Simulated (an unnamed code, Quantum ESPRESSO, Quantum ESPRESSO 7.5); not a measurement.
# Work function of Sr(111), 5 layers

Aim: the work function of each face of Sr(111), 5 layers, and how it moves with functional, pseudopotentials and boundary condition.

Calculated with Quantum ESPRESSO 7.5; plane-wave DFT, PBE, GBRV ultrasoft pseudopotentials (geometry and cross-check by the unnamed code with PAW datasets; geometry under PBE).

**Measured values to reproduce.**

For Sr (polycrystalline sample, no single face), “Anisotropic work function of elemental crystals” (2019, arxiv:1902.07811) quotes earlier work: work function, loosely compared (polycrystalline sample, no single face) 2.59 eV.

### 1. Set-up

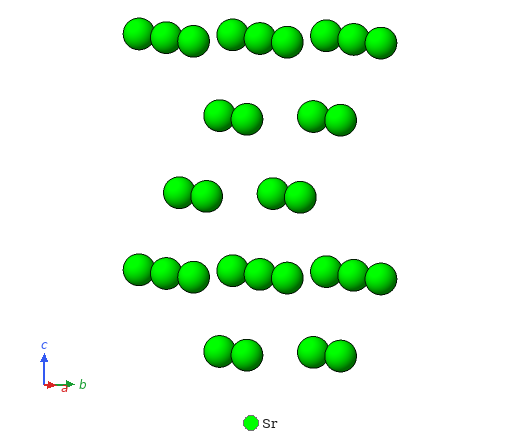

Start, viewed from the side, with the c axis up; strontium green. 2×2×1 cells are drawn. Some periodic images of atoms are drawn too.

The cell holds 5 atoms: 5 Sr. Its edges and angles: a = 4.299 Å, b = 4.299 Å, c = 30.041 Å, α = 90.0°, β = 90.0°, γ = 60.0°. It derives from Sr. Vacuum lies along c.

### 2. Relaxation with the unnamed code

A relaxation in the unnamed code fixes the structure of this slab for the runs on it.

input.yaml

```yaml
crystal:
  lattice:
    - [4.2992092296, 0.0, 0.0]
    - [2.1496046148, 3.723224409, 0.0]
    - [0.0, 0.0, 30.0411585467]
  atoms:
    - { symbol: Sr, position: [0.6666666667, 0.6666666667, 0.2663013142] }
    - { symbol: Sr, position: [0.0, 0.0, 0.3831506571] }
    - { symbol: Sr, position: [0.3333333333, 0.3333333333, 0.5] }
    - { symbol: Sr, position: [0.6666666667, 0.6666666667, 0.6168493429] }
    - { symbol: Sr, position: [0.0, 0.0, 0.7336986858] }
kpoints:
  mp_grid: { grid: [6, 6, 1] }
hamiltonian:
  xc: pbe
scf:
  occupations: { method: fermi_dirac, width: 0.1 }
  convergence: { dr2_threshold: 1.0e-08 }
efield:
  axis: 3
  dipole_correction: true
  ramp_position: 0.97
  ramp_width: 0.04
relax:
  f_tol: 0.01
  constraints: [{ sites: [2] }]
output:
  write_potential: true
  write_density: true
  volumetric_format: npy
```

Command:

```
dft run input.yaml --threads 4 --pin off --max-ram 8192MiB --backend cpu --events-out ev --progress --plain --runs-dir out
```

Numbers of over 12 decimals in the logs are rounded to 6 here.

The program printed:

```text
Engine: dft, aarch64-unknown-linux-gnu
Pseudopotentials: kind: paw
Pseudopotential: Sr, paw, valence charge 10, recommended cutoff 420 eV (normal), Sr.paw
Functional definition: PBE
  parameter kappa = 0.804
  parameter beta = 0.066725
  exchange = pbe_x(kappa = kappa, mu = beta*pi^2/3)
  correlation = pbe_c(beta = beta)
Crystal: 5 atoms, lattice volume = 480.866 Å³
Basis set: ecut = 420 eV, 9323 PW (Γ), exchange–correlation on 60×60×432 points (8 copies of the dense FFT grid, shifted against one another)
Bands: 30, of which v1, the nominal top of the filled ones, is band 25 counted from 1 (24 counted from 0)
Symmetry: 6 space group operations
k-points: 7 of 36 (time reversal used)
Non-local potential: Sr, projectors of the file, l = 0: 3, l = 1: 2, l = 2: 2
PAW form: soft (Blöchl's): semilocal exchange-correlation on the pseudo side does not see the compensation charge
PAW one-centre angular grid: Sr, 110 points (default); XC on 64 Gauss nodes
Initial density: superposition of atomic densities (neutral atoms: chi_scale 0, normalization atom), corrected by the library's trained network
Initial wavefunctions: pseudopotential atomic-orbital guess
Functional: x = pbe(κ = 0.804, μ = 0.219515), c = pbe(β = 0.066725)
SCF iter   1: F=—  HF=-17720.567482 eV  |F-HF|=—  |Δ(HF+E_count)|=         —  Δρ=2.70e-3  dr2=2.35e0  ethr=1.77e-3  p=0.002 e·Å  D=6.63e-4 V/Å  ΔV_dip=-0.02 eV  dr2_dipole=4.86e-3  V_vac-E_F(+/−)=2.58/2.60 eV  ⟨swp⟩=15.1  Hψ=2945  notcnv=0
efield: sawtooth ramp at fractional position 0.9700 (set: `efield.ramp_position`, or a place that a band, a saddle search or an elastic batch's reference lends), width 0.0400; the density the first Hamiltonian is built on has a dipole p = 0.002 e·Å; the dipole correction subtracts the counter field D = 6.63e-4 V/Å, which shifts the + side's vacuum level by -0.02 eV against the − side's; the planar-averaged density in the ramp window peaks in size at 3.7e-5 e/Å³
automatic band count: the SCF goes on with 35 bands, as 30 were too few: the levels above may hold too much charge
preconditioner: auto → LDOS  [metal: Δε(μ)=0.054 eV  Ē_g=2.212 eV  σ=0.100 eV  W_gap=0.13  n_scr=58 (ndim 8)  ℏωp=5.4 eV  f_vac=0.361  D(μ)=7.99/eV (n_scr^D=34)  β→1.0]
SCF iter   2: F=—  HF=-17720.506109 eV  |F-HF|=—  |Δ(HF+E_count)|=   6.14e-2  Δρ=8.34e-4  dr2=1.41e-2  ethr=1.77e-3  p=0.001 e·Å  D=2.32e-4 V/Å  ΔV_dip=-0.01 eV  dr2_dipole=6.86e-5  V_vac-E_F(+/−)=2.71/2.71 eV  ⟨swp⟩=1.9  Hψ=312  notcnv=0
SCF iter   3: F=—  HF=-17720.507296 eV  |F-HF|=—  |Δ(HF+E_count)|=   1.19e-3  Δρ=3.88e-4  dr2=4.75e-3  ethr=2.82e-5  p=0.000 e·Å  D=7.91e-5 V/Å  ΔV_dip=-0.00 eV  dr2_dipole=2.13e-6  V_vac-E_F(+/−)=2.71/2.71 eV  ⟨swp⟩=2.4  Hψ=426  notcnv=0
SCF iter   4: F=—  HF=-17720.507236 eV  |F-HF|=—  |Δ(HF+E_count)|=   6.03e-5  Δρ=9.97e-5  dr2=3.62e-4  ethr=9.50e-6  p=0.000 e·Å  D=4.75e-5 V/Å  ΔV_dip=-0.00 eV  dr2_dipole=1.19e-6  V_vac-E_F(+/−)=2.71/2.71 eV  ⟨swp⟩=1.1  Hψ=266  notcnv=0
SCF iter   5: F=—  HF=-17720.507247 eV  |F-HF|=—  |Δ(HF+E_count)|=   1.08e-5  Δρ=3.22e-5  dr2=1.04e-5  ethr=7.25e-7  p=0.000 e·Å  D=2.60e-5 V/Å  ΔV_dip=-0.00 eV  dr2_dipole=7.67e-8  V_vac-E_F(+/−)=2.71/2.71 eV  ⟨swp⟩=2.1  Hψ=320  notcnv=0
SCF iter   6: F=—  HF=-17720.507249 eV  |F-HF|=—  |Δ(HF+E_count)|=   1.78e-6  Δρ=1.37e-5  dr2=2.35e-6  ethr=2.08e-8  p=0.000 e·Å  D=1.48e-5 V/Å  ΔV_dip=-0.00 eV  dr2_dipole=3.28e-10  V_vac-E_F(+/−)=2.71/2.71 eV  ⟨swp⟩=2.6  Hψ=423  notcnv=0
SCF iter   7: F=—  HF=-17720.506948 eV  |F-HF|=—  |Δ(HF+E_count)|=   3.01e-4  Δρ=2.72e-6  dr2=8.13e-8  ethr=4.70e-9  p=0.000 e·Å  D=1.17e-5 V/Å  ΔV_dip=-0.00 eV  dr2_dipole=1.24e-10  V_vac-E_F(+/−)=2.71/2.71 eV  ⟨swp⟩=2.0  Hψ=371  notcnv=0
SCF iter   8: F=-17720.506948 eV  HF=-17720.506948 eV  |F-HF|=1.74e-9  |Δ(HF+E_count)|=   1.71e-8  Δρ=8.57e-7  dr2=7.90e-9  ethr=2.00e-11  p=0.000 e·Å  D=1.03e-5 V/Å  ΔV_dip=-0.00 eV  dr2_dipole=1.03e-10  V_vac-E_F(+/−)=2.71/2.71 eV  ⟨swp⟩=11.0  Hψ=1834  notcnv=0
SCF 1 converged in 8 iterations: F = -17720.506948 eV  dr2 = 7.90e-9
  greatest PAW one-centre occupation: 0.988 electrons in one spin orbital (limit 2), on the Sr atom at site 4 (counted from 0), in its partial waves of l = 0
relax step   1: F+E_penalty+E_count = -17720.50694756 eV  Δ(F+E_penalty+E_count) = +0.000e0 eV  max|allowed force component| = 6.817e-2 eV/Å  Δτ_max = 0.0000 Å  (8 SCF iters, accepted)
Bands: 35, of which v1, the nominal top of the filled ones, is band 25 counted from 1 (24 counted from 0)
Initial density: handed on by an earlier stage of this run
Initial wavefunctions: those handed on with the density
iter 1 solved again at ethr=8.68e-5 eV; its pass at ethr=3.10e-3 eV (dr2=4.34e-2 eV) is discarded
SCF iter   1: F=—  HF=-17720.512995 eV  |F-HF|=—  |Δ(HF+E_count)|=         —  Δρ=5.12e-4  dr2=2.35e-2  ethr=8.68e-5  p=0.000 e·Å  D=1.02e-5 V/Å  ΔV_dip=-0.00 eV  dr2_dipole=1.30e-11  V_vac-E_F(+/−)=2.72/2.72 eV  ⟨swp⟩=2.0  Hψ=816  notcnv=0
efield: sawtooth ramp at fractional position 0.9700 (set: `efield.ramp_position`, or a place that a band, a saddle search or an elastic batch's reference lends), width 0.0400; the density the first Hamiltonian is built on has a dipole p = 0.000 e·Å; the dipole correction subtracts the counter field D = 1.02e-5 V/Å, which shifts the + side's vacuum level by -0.00 eV against the − side's; the planar-averaged density in the ramp window peaks in size at 6.8e-6 e/Å³
preconditioner: auto → LDOS  [metal: Δε(μ)=0.028 eV  Ē_g=2.177 eV  σ=0.100 eV  W_gap=0.07  n_scr=58 (ndim 8)  ℏωp=5.4 eV  f_vac=0.367  D(μ)=7.58/eV (n_scr^D=22)  β→1.0]
SCF iter   2: F=—  HF=-17720.511889 eV  |F-HF|=—  |Δ(HF+E_count)|=   1.11e-3  Δρ=1.63e-4  dr2=7.43e-4  ethr=4.70e-5  p=0.000 e·Å  D=1.14e-5 V/Å  ΔV_dip=-0.00 eV  dr2_dipole=3.65e-8  V_vac-E_F(+/−)=2.69/2.69 eV  ⟨swp⟩=1.4  Hψ=253  notcnv=0
SCF iter   3: F=—  HF=-17720.511954 eV  |F-HF|=—  |Δ(HF+E_count)|=   6.50e-5  Δρ=6.23e-5  dr2=6.11e-5  ethr=1.49e-6  p=0.000 e·Å  D=8.73e-6 V/Å  ΔV_dip=-0.00 eV  dr2_dipole=5.40e-8  V_vac-E_F(+/−)=2.70/2.70 eV  ⟨swp⟩=2.0  Hψ=395  notcnv=0
SCF iter   4: F=—  HF=-17720.511951 eV  |F-HF|=—  |Δ(HF+E_count)|=   3.49e-6  Δρ=2.42e-5  dr2=9.27e-6  ethr=1.22e-7  p=0.000 e·Å  D=9.30e-6 V/Å  ΔV_dip=-0.00 eV  dr2_dipole=7.86e-11  V_vac-E_F(+/−)=2.70/2.70 eV  ⟨swp⟩=2.0  Hψ=419  notcnv=0
SCF iter   5: F=—  HF=-17720.511651 eV  |F-HF|=—  |Δ(HF+E_count)|=   3.00e-4  Δρ=5.31e-6  dr2=3.73e-7  ethr=1.85e-8  p=0.000 e·Å  D=8.63e-6 V/Å  ΔV_dip=-0.00 eV  dr2_dipole=1.26e-9  V_vac-E_F(+/−)=2.70/2.70 eV  ⟨swp⟩=2.0  Hψ=400  notcnv=0
[...]
preconditioner: auto → LDOS  [metal: Δε(μ)=0.024 eV  Ē_g=2.184 eV  σ=0.100 eV  W_gap=0.06  n_scr=58 (ndim 8)  ℏωp=5.4 eV  f_vac=0.374  D(μ)=7.42/eV (n_scr^D=14)  β→1.0]
SCF iter   2: F=—  HF=-17720.515137 eV  |F-HF|=—  |Δ(HF+E_count)|=   1.15e-3  Δρ=2.01e-4  dr2=1.25e-3  ethr=6.57e-5  p=0.000 e·Å  D=6.59e-6 V/Å  ΔV_dip=-0.00 eV  dr2_dipole=8.68e-8  V_vac-E_F(+/−)=2.66/2.66 eV  ⟨swp⟩=2.0  Hψ=310  notcnv=0
SCF iter   3: F=—  HF=-17720.515283 eV  |F-HF|=—  |Δ(HF+E_count)|=   1.47e-4  Δρ=8.95e-5  dr2=1.29e-4  ethr=2.50e-6  p=0.000 e·Å  D=4.64e-6 V/Å  ΔV_dip=-0.00 eV  dr2_dipole=1.42e-8  V_vac-E_F(+/−)=2.68/2.68 eV  ⟨swp⟩=2.6  Hψ=393  notcnv=0
SCF iter   4: F=—  HF=-17720.515287 eV  |F-HF|=—  |Δ(HF+E_count)|=   3.52e-6  Δρ=3.24e-5  dr2=1.71e-5  ethr=2.59e-7  p=0.000 e·Å  D=6.01e-6 V/Å  ΔV_dip=-0.00 eV  dr2_dipole=1.21e-9  V_vac-E_F(+/−)=2.68/2.68 eV  ⟨swp⟩=2.0  Hψ=395  notcnv=0
SCF iter   5: F=—  HF=-17720.515255 eV  |F-HF|=—  |Δ(HF+E_count)|=   3.16e-5  Δρ=6.76e-6  dr2=9.36e-7  ethr=3.41e-8  p=0.000 e·Å  D=7.69e-6 V/Å  ΔV_dip=-0.00 eV  dr2_dipole=4.77e-10  V_vac-E_F(+/−)=2.68/2.68 eV  ⟨swp⟩=2.0  Hψ=419  notcnv=0
SCF iter   6: F=—  HF=-17720.514958 eV  |F-HF|=—  |Δ(HF+E_count)|=   2.97e-4  Δρ=1.50e-6  dr2=4.21e-8  ethr=1.87e-9  p=0.000 e·Å  D=7.80e-6 V/Å  ΔV_dip=-0.00 eV  dr2_dipole=7.17e-11  V_vac-E_F(+/−)=2.69/2.69 eV  ⟨swp⟩=2.0  Hψ=299  notcnv=0
SCF iter   7: F=-17720.514958 eV  HF=-17720.514958 eV  |F-HF|=2.70e-9  |Δ(HF+E_count)|=   2.39e-8  Δρ=3.89e-7  dr2=2.15e-9  ethr=2.00e-11  p=0.000 e·Å  D=7.65e-6 V/Å  ΔV_dip=-0.00 eV  dr2_dipole=1.56e-11  V_vac-E_F(+/−)=2.69/2.69 eV  ⟨swp⟩=10.9  Hψ=1809  notcnv=0
SCF 3 converged in 7 iterations: F = -17720.514958 eV  dr2 = 2.15e-9
relax step   3: F+E_penalty+E_count = -17720.51495799 eV  Δ(F+E_penalty+E_count) = -3.307e-3 eV  max|allowed force component| = 1.278e-2 eV/Å  Δτ_max = 0.0628 Å  (7 SCF iters, accepted)
SCF iter   1: F=—  HF=-17720.515741 eV  |F-HF|=—  |Δ(HF+E_count)|=         —  Δρ=3.84e-4  dr2=2.63e-2  ethr=2.34e-4  p=0.000 e·Å  D=7.66e-6 V/Å  ΔV_dip=-0.00 eV  dr2_dipole=4.17e-8  V_vac-E_F(+/−)=2.69/2.69 eV  ⟨swp⟩=5.0  Hψ=609  notcnv=0
efield: sawtooth ramp at fractional position 0.9700 (set: `efield.ramp_position`, or a place that a band, a saddle search or an elastic batch's reference lends), width 0.0400; the density the first Hamiltonian is built on has a dipole p = 0.000 e·Å; the dipole correction subtracts the counter field D = 7.66e-6 V/Å, which shifts the + side's vacuum level by -0.00 eV against the − side's; the planar-averaged density in the ramp window peaks in size at 5.4e-6 e/Å³
preconditioner: auto → LDOS  [metal: Δε(μ)=0.028 eV  Ē_g=2.185 eV  σ=0.100 eV  W_gap=0.07  n_scr=58 (ndim 8)  ℏωp=5.4 eV  f_vac=0.375  D(μ)=7.34/eV (n_scr^D=14)  β→1.0]
SCF iter   2: F=—  HF=-17720.515571 eV  |F-HF|=—  |Δ(HF+E_count)|=   1.70e-4  Δρ=1.47e-4  dr2=3.28e-3  ethr=5.26e-5  p=0.000 e·Å  D=4.73e-6 V/Å  ΔV_dip=-0.00 eV  dr2_dipole=4.58e-8  V_vac-E_F(+/−)=2.66/2.66 eV  ⟨swp⟩=1.3  Hψ=304  notcnv=0
SCF iter   3: F=—  HF=-17720.515593 eV  |F-HF|=—  |Δ(HF+E_count)|=   2.14e-5  Δρ=4.40e-5  dr2=4.27e-5  ethr=6.56e-6  p=0.000 e·Å  D=7.36e-6 V/Å  ΔV_dip=-0.00 eV  dr2_dipole=1.72e-8  V_vac-E_F(+/−)=2.67/2.67 eV  ⟨swp⟩=1.3  Hψ=247  notcnv=0
SCF iter   4: F=—  HF=-17720.515602 eV  |F-HF|=—  |Δ(HF+E_count)|=   9.03e-6  Δρ=2.08e-5  dr2=5.91e-6  ethr=8.54e-8  p=0.000 e·Å  D=7.25e-6 V/Å  ΔV_dip=-0.00 eV  dr2_dipole=7.16e-11  V_vac-E_F(+/−)=2.68/2.68 eV  ⟨swp⟩=3.0  Hψ=332  notcnv=0
SCF iter   5: F=—  HF=-17720.515288 eV  |F-HF|=—  |Δ(HF+E_count)|=   3.14e-4  Δρ=6.42e-6  dr2=1.88e-6  ethr=1.18e-8  p=0.000 e·Å  D=7.20e-6 V/Å  ΔV_dip=-0.00 eV  dr2_dipole=4.53e-10  V_vac-E_F(+/−)=2.68/2.68 eV  ⟨swp⟩=2.0  Hψ=381  notcnv=0
SCF iter   6: F=—  HF=-17720.515288 eV  |F-HF|=—  |Δ(HF+E_count)|=   1.63e-8  Δρ=1.71e-6  dr2=5.06e-8  ethr=3.75e-9  p=0.000 e·Å  D=7.50e-6 V/Å  ΔV_dip=-0.00 eV  dr2_dipole=1.18e-10  V_vac-E_F(+/−)=2.68/2.68 eV  ⟨swp⟩=1.3  Hψ=249  notcnv=0
SCF iter   7: F=-17720.515288 eV  HF=-17720.515288 eV  |F-HF|=3.60e-9  |Δ(HF+E_count)|=   5.12e-9  Δρ=5.71e-7  dr2=9.61e-9  ethr=2.00e-11  p=0.000 e·Å  D=7.40e-6 V/Å  ΔV_dip=-0.00 eV  dr2_dipole=8.42e-14  V_vac-E_F(+/−)=2.68/2.68 eV  ⟨swp⟩=11.0  Hψ=1794  notcnv=0
SCF 4 converged in 7 iterations: F = -17720.515288 eV  dr2 = 9.61e-9
relax step   4: F+E_penalty+E_count = -17720.51528804 eV  Δ(F+E_penalty+E_count) = -3.301e-4 eV  max|allowed force component| = 1.983e-3 eV/Å  Δτ_max = 0.0348 Å  (7 SCF iters, accepted)
NSCF: frozen V_eff on 7 k-points
the band table was solved once a step of the walk had ended and its energy, with any forces and stress, was formed, with the checks that follow a solve (1365 applications of the Hamiltonian). They found nothing against the state; the energy, forces and stress were not computed again (output.eigenvalues in the input reference)
WARN: The output density's exchange-correlation potential varies sharply where the density is thin. Do not read a vacuum level from v_tot or v_xc, or from such a field of the output density. On a cell that repeats whose density bears no net charge and no dipole along the vacuum's axis use v_es (v_loc + v_h of the components); under efield.dipole_correction with no amplitude use v_es + v_field, which holds any externa [...]
SCF converged after 7 iterations
Free energy (F): -17720.515288 eV
Harris-Foulkes:  -17720.515288 eV  (|F-HF|=3.60e-9)
Internal energy: -17720.270575 eV  (E = F + TS)
E sigma→0 (E₀):  -17720.392932 eV
Entropy (-TS):   -0.244713 eV (-48.943 meV/atom)
Fermi energy:    1.842645 eV
Dipole field:    D = 0.000008 V/Å  (p = 0.000020 e·Å, saw-weighted, corrected)
Work function:   Φ+ = 2.6785 eV   Φ− = 2.6789 eV
Levels:          The Fermi level and band energies are counted from a zero that moves with the ramp; work functions are not
--- Per-component energies (eV) ---
  E_band       = -847.268789
  E_kinetic    = 1205.863467
  E_local      = -17284.839988  (includes V_loc(G=0)·N_el)
  E_nonlocal   = 1014.490996
  E_hartree    = 7607.794229
  E_xc         = -855.074506
  E_vxc        = -794.813439  (∫ρ·V_xc dr)
  E_paw        = -13473.597612  (= ΣΔE_a)
  E_vpaw       = -203.569839  (= ΣTr[D̂ρ^β])
  E_aug_tail   = -0.000006  (compensation charges beyond the density's cutoff)
  E_efield     = 0.000000  (sawtooth field / dipole correction)
  E_vefield    = -0.000115  (∫n·V_field dr)
  E_ewald      = 4065.092845
  E_smearing   = -0.244713  (= −TS)
  E_closure    = -0.000000  (closes the sum)
  Σ components = -17720.515288   (vs F -17720.515288, Δ=0.00e0)
--- Forces (eV/Å), atoms counted from 1 ---
  atom   1  Sr    -0.00000000     0.00000000    -0.00041871
  atom   2  Sr     0.00000000    -0.00000000    -0.00198278
  atom   3  Sr     0.00000000     0.00000000    -0.00000276
  atom   4  Sr     0.00000000     0.00000000     0.00198247
  atom   5  Sr    -0.00000000    -0.00000000     0.00042110
  max |Σ_I F_I| component: 6.85e-7 eV/Å
--- Band table (eV; the first three rows and the last of 7) ---
  k-point 0: bands = [... 21 lower, -1.3743, -0.8491, -0.1812, 0.4566, 1.9645, 2.1685, 2.5302, 3.0133, ... 6 higher]
  k-point 1: bands = [... 21 lower, -1.0026, -0.4883, 0.1726, 0.8213, 1.9837, 2.2791, 2.6073, 2.9793, ... 6 higher]
  k-point 2: bands = [... 21 lower, -0.0314, 0.4161, 0.9957, 1.5920, 2.0072, 2.3154, 2.4522, 2.5400, ... 6 higher]
  k-point 6: bands = [... 21 lower, 1.6721, 1.6811, 1.8047, 1.8516, 1.8516, 2.0060, 2.1821, 2.1821, ... 6 higher]
--- Relaxed structure (4 steps of the walk, 4 accepted, 0 SCFs on fresh bases) ---
  F+E_penalty+E_count = -17720.51528804 eV   max|allowed force component| = 1.983e-3 eV/Å
  atoms:
    - { symbol: Sr, position: [0.666667, 0.666667, 0.271202] }
    - { symbol: Sr, position: [0, 0, 0.384531] }
    - { symbol: Sr, position: [0.333333, 0.333333, 0.500000] }
    - { symbol: Sr, position: [0.666667, 0.666667, 0.615469] }
    - { symbol: Sr, position: [0, 0, 0.728798] }
```

Wall time 9.1 s (4 threads of Arm Neoverse V2, shared host); peak memory 0.7 GiB; 34 s of CPU time.

Relaxation path:

| step | energy less that of the first step (eV) | largest force component (eV/Å) |
| --- | --- | --- |
| 1 | 0.0000 | 0.0682 |
| 2 | -0.0047 | 0.0463 |
| 3 | -0.0080 | 0.0128 |
| 4 | -0.0083 | 0.0020 |

Forces are held to the 6 operations that the run works with; a distortion that breaks them can't arise in this run.

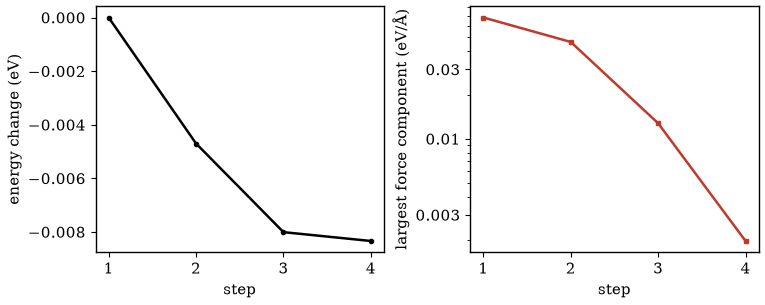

Energy and largest force along the relaxation.

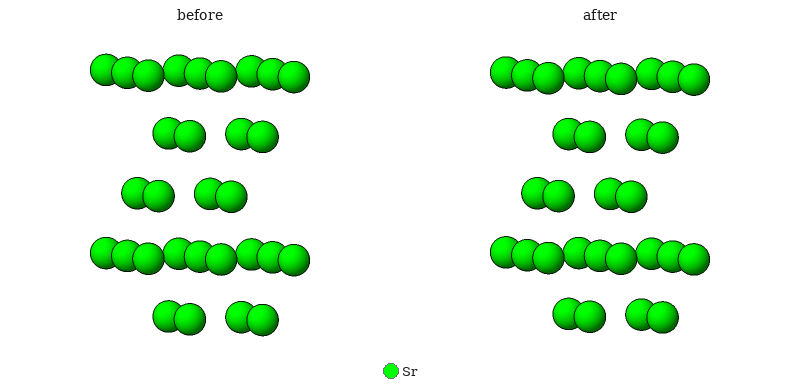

The structure before and after the relaxation, drawn at the same scale.

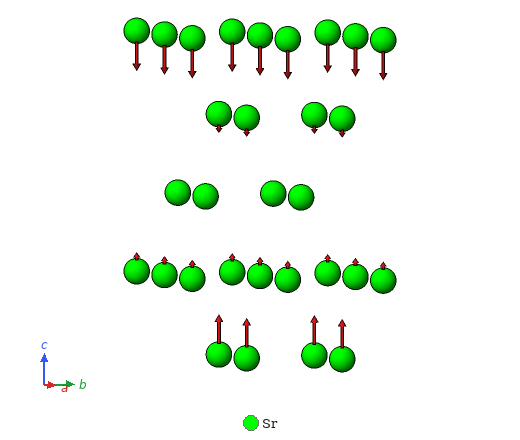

Displacements in the relaxation, exaggerated; the longest in the cell stands for 0.15 Å. 2×2×1 cells are drawn. Some periodic images of atoms are drawn too.

The atoms that moved most (Å):

```csv
atom,dx,dy,dz,length
Sr5,0.000,0.000,-0.147,0.147
Sr1,0.000,0.000,0.147,0.147
Sr4,0.000,0.000,-0.041,0.041
Sr2,0.000,0.000,0.041,0.041
```

The relaxed structure:

```xyz
5
Lattice="4.2992 0.0000 0.0000 2.1496 3.7232 0.0000 0.0000 0.0000 30.0412" Properties=species:S:1:pos:R:3
Sr    4.2992    2.4821    8.1472
Sr    0.0000    0.0000   11.5518
Sr    2.1496    1.2411   15.0206
Sr    4.2992    2.4821   18.4894
Sr    0.0000    0.0000   21.8939
```

The relaxation lowers the energy by 2 meV an atom. Held were the atoms numbered 3; the forces quoted are those on the free ones.

Numbers from this step:

```
free energy                     : -17720.5153 eV
energy at zero smearing         : -17720.3929 eV
smearing term TS                : 0.2447 eV
Fermi energy                    : 1.843 eV
gap by band count               : 5.55e-7 eV
symmetry operations             : 6
work function of the upper face : 2.679 eV
work function of the lower face : 2.679 eV
dipole along the normal         : 2.03e-5 e·Å
```

[end of part 1 of 5]

[Logs are printed without paths, hosts, clocks, repeated set-up lines and the standing remarks that a program may print on its own settings, such as how far it seeks lower states.]

[Hosts, paths, dates, database ids (printed as entryN), source tags and the programs' standing remarks are cut or masked in the printed files.]

[Maps of the electrostatic potential energy from the unnamed code leave out the sawtooth potential of an applied field or a dipole correction, so their vacuum need not be flat; planar profiles and work functions include it.]
